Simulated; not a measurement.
# Formation energy and levels of the substitutional impurity Sc_Sr in SrO (Fm-3m), part 2 of 2

Aim: at which Fermi levels does Sc_Sr in SrO (Fm-3m) change its charge? The model is a cell of 54 host atoms with 1 Sr taken out and 1 Sc put in.

Place-levels on r2SCAN runs: charge-transition levels and formation energies with image-charge correction and potential alignment at the atomic sites; PAW set soft_1.

So far: The structure; The runs of each charge state; place-levels, r2SCAN.

**3. place-levels, r2SCAN (continued)**

Levels between the charges placed, in eV above the valence top:

```
        gap (eV)  (+1/0)  (0/−1)
r2SCAN      3.80    3.84    3.85
```

Corrections by state:

```
charge  moment (μB)  image terms and alignment (eV)  band filling (eV)  ε used  over the lowest of its charge, as the program ranks them, band filling apart (eV)
    +1          0.0                           0.030                  -   21.43                                                                              0.000
     0          1.0                           0.000             -0.073       -                                                                              0.000
    −1          0.0                           0.142             -0.314   21.43                                                                              0.000
    −1          2.0                           0.147                  -   21.43                                                                              0.303
```

The charged structures listed were also run neutral, and place-levels reads from each pair, by the potential or the spins, how wide the charge is by which they differ; that can be the carrier of either run.

```
charge  rms radius (Å)  spread where it is widest against the cell (Å)  wide from (Å)  reading
    +1             7.5                                            4.32           1.55     wide
    −1             7.5                                            4.32           1.55     wide
```

The neutral runs of these pairs need not share the spin of the lowest neutral state, and very wide values only mean spread over the cell.

From the program's caveats on the states, each cut to its opening words:

- charge +1: how wide its charge is, is not read beside other atoms or cores, and a band state would take no correction
- charge +1, 0 (1 μB), −1, −1 (2 μB): its alignment with the host at atomic sites is doubtful: the cell is too small to show whether the defect's potential has decayed: take a larger one
- charge 0 (1 μB): a band-filling correction moves a carrier to the host's band edge, which changes its energy by -0.073 eV
- charge 0 (1 μB): its moments are held at its close (magnetization.spin_locking), by a field of 0.077 eV a Bohr magneton, and its energy and levels are of the state that this [...]
- charge 0 (1 μB), −1 (2 μB): flagged: stability check not made
- charge −1: it parts from the run at its places by a charge that spreads by about 4.3 Å along one vector (1.5 Å or more is wide), by its potential at epsilon 3.86, taken [...]
- charge −1: a band-filling correction moves a carrier to the host's band edge, which changes its energy by -0.314 eV
- charge −1: the host's ions (past the first shell or, of a walk that freed a part, those that it held) aren't shown at rest: they stand up to 0.039 Å off their sites, 0.63 [...]
- charge −1 (2 μB): it parts from the run at its places by a charge that spreads by about 3.5 Å along one vector (1.5 Å or more is wide), by its potential at epsilon 3.86, taken [...]
- charge −1 (2 μB): its moments are held at its close (magnetization.spin_locking), by a field of 0.250 eV a Bohr magneton, and its energy and levels are of the state that this [...]

The host's formation energy from the elements is -2.976 eV per atom; it sets how far the chemical potentials can move.

Limit set by the element alone; other compounds of these elements are not counted. Chemical potentials from the elements' reference states: O 0.00 eV, Sr -5.95 eV, Sc 0.00 eV. Formation energies (O-rich), with the Fermi level at the valence top and at the conduction bottom (gap 3.80 eV):

```
charge  at valence top (eV)  at conduction bottom (eV)  correction included (eV)
    +1                -9.22                      -5.42                      0.03
     0                -5.38                      -5.38                     -0.07
    −1                -1.53                      -5.33                     -0.17
```

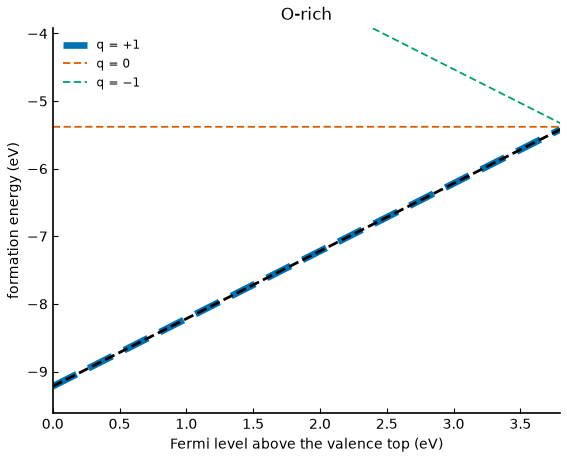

Formation energy against Fermi level; the thick line follows the lowest charge state.

Limit set by the element alone; other compounds of these elements are not counted. Chemical potentials from the elements' reference states: Sr 0.00 eV, O -5.95 eV, Sc 0.00 eV. Formation energies (Sr-rich), with the Fermi level at the valence top and at the conduction bottom (gap 3.80 eV):

```
charge  at valence top (eV)  at conduction bottom (eV)  correction included (eV)
    +1                -3.27                       0.53                      0.03
     0                 0.57                       0.57                     -0.07
    −1                 4.42                       0.62                     -0.17
```

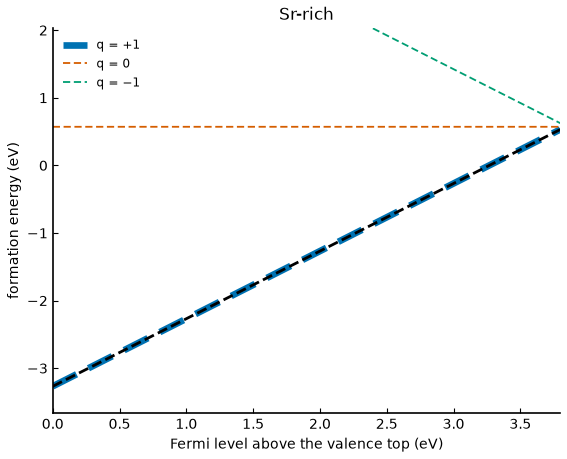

Formation energy against Fermi level; the thick line follows the lowest charge state.

The charge transition levels (eV, zero at the valence-band top of the host):

```
       conduction bottom  valence top
Sc_Sr               3.80         0.00
```

```
        level  energy (eV)
Sc_Sr  (+1/0)         3.84
Sc_Sr  (0/−1)         3.85
```

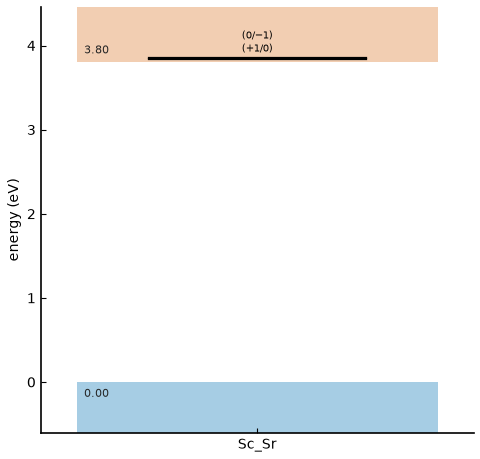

Charge transition levels. Shaded: valence and conduction bands.

**4. Effect of the sampling**

The relaxations' own energies give the levels at their sampling, for comparison.

levels.relax_mesh.yaml

```yaml
host:
  run: host.relax.run
  levels_from: { run: edges.relax.run }
states: [qm1.relax.run, qm1_M2.relax.run, q0_M1.relax.run, qp1.relax.run]
chemical_potentials:
  Sr:
    energy: -3555.131429
    dataset: "<sha256 of the dataset>"
  Sc:
    energy: -2140.560492
    dataset: <sha256 of the dataset>
```

Started as:

```bash
dft place-levels levels.relax_mesh.yaml -- --threads 4 --pin off --max-ram 15073MiB
```

The program printed:

```text
[...]
formation energy of charge +1: -3.275 eV with the Fermi level at the valence edge
formation energy of charge 0: +0.571 eV with the Fermi level at the valence edge
formation energy of charge -1: +4.453 eV with the Fermi level at the valence edge
  edges by r2scan of host.levels_from (edges.relax.run), its mesh sampled to repeats of 32.84 Å (the valence edge +0.075 eV and the conduction edge -0.477 eV from those of the host's own run), gap 3.799 eV; the host is sampled to repeats of 10.95 Å
[... the lines on each state left out ...]
```

Elapsed: 0.13 s, on 4 threads of Intel Xeon 6975P-C (Granite Rapids), shared host.

Levels between neighbouring charges, in eV above the valence top:

```
                        gap (eV)  (+1/0)  (0/−1)
one point at (¼, ¼, ¼)      3.80    3.85    3.88
  a 2×2×2 shifted mesh      3.80    3.84    3.85
```

Going from one point at (¼, ¼, ¼) to a 2×2×2 shifted mesh moves formation energies against the elements by up to 0.03 eV; band-filling terms, which differ between samplings, are in these energies.

**5. Summary of results**

| Item | Value |
| --- | --- |
| gap of the host | 3.80 eV (r2SCAN) |
| level (plus 1/0) | 3.84 eV above the valence top, past the conduction bottom (3.91 eV above the valence top without the band-filling term) |
| level (0/minus 1) | 3.85 eV above the valence top, past the conduction bottom (4.09 eV above the valence top without the band-filling term) |
| lowest of the charges placed, just above the valence top (0.02 eV) | +1 |
| lowest of the charges placed, just below the conduction bottom (0.02 eV) | +1 |
| lowest formation energy at mid-gap of the charges run, O-rich | -7.32 eV |
| lowest formation energy at mid-gap of the charges run, Sr-rich | -1.37 eV |

What this shows: Of the charges placed (−1, 0 and +1), +1 is the lowest from 0.02 eV above the valence top to 0.02 eV below the conduction bottom, a gap of 3.80 eV. Charges above +1 were not placed, so these runs say nothing of levels that involve them. States placed: +1 at 0 μB; 0 at 1 μB; −1 at 0 μB and 2 μB. Other spin states or structures, where not listed, weren't placed. The program finds carriers beyond a band edge of the host and adds a band-filling term at charge −1 (-0.31 eV) and 0 (-0.07 eV); steps to such a charge show no bound level, and a defect level inside a band would be read the same way. Sc is taken at its element; compounds, which aren't counted here, bound the chemical potentials and would shift these formation energies. The lowest formation energy (O-rich) is negative across the gap, so the defect would form by itself: these chemical potentials lie beyond what competing compounds allow, or the host is unstable against it. Going from one point at (¼, ¼, ¼) to a 2×2×2 shifted mesh moves formation energies against the elements by up to 0.03 eV; band-filling terms, which differ between samplings, are in these energies. The program doubts the alignment of potentials for at least one state, a sign that the cell is small. Limits: r2SCAN makes the gap too small and tends to spread out bound carriers; where a gas molecule sets a chemical potential or the host's formation energy, its binding is uncorrected; force components of up to 0.11 eV/Å remain in a run at the final settings.

[Logs are printed without paths, hosts, clocks, repeated set-up lines and the standing remarks that a program may print on its own settings, such as how far it seeks lower states.]

[Hosts, paths, dates, database ids (printed as entryN), source tags and the programs' standing remarks are cut or masked in the printed files.]

[Where a table of states has a column of steps, it counts the stored structures, which are thinned; the runs took as many ionic steps or more.]

[A defect's name tells the site on which it was built; relaxed atoms can leave that site.]

[For some hosts the program warned that the k-mesh of the response run may be too coarse for force constants and the static dielectric constant; such warnings are not shown here.]
